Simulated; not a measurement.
# MgO: infrared lines

MgO in the hexagonal space group P6̄m2, with a = 2.909 Å and c = 2.657 Å. The modes were computed with PBEsol by linear response (a plane-wave cutoff of 420 eV and 9 × 9 × 8 k-points), at the computed lattice constants. Each line is drawn with a width of 8 cm⁻¹, chosen for the plot; the lines are those of transverse modes, and the longitudinal ones of polar modes lie higher.

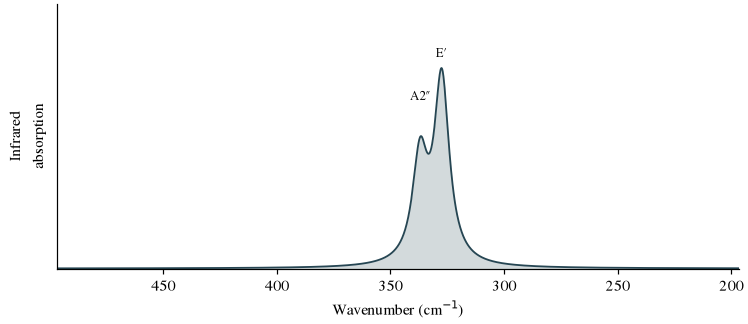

The primitive cell has two atoms, so there are 3 optical modes at the zone centre; they fall on two frequencies. In the infrared spectrum the E′ mode at 327.4 cm⁻¹ is the strongest.

| frequency (cm⁻¹) | modes | symmetry | infrared (strongest = 100) |
| --- | --- | --- | --- |
| 327.4 | 2 | E′ | 100 |
| 337.0 | 1 | A2″ | 56 |

MgO normally takes another structure (Fm3̄m).

Measured cost: 6.4 s on 1 × NVIDIA GB200 (shared by up to 2 runs) with 16 threads of Arm Neoverse V2, shared host (DFPT phonons, PBEsol, MgO, 2 atoms, k-mesh 9×9×8, cutoff 420 eV).
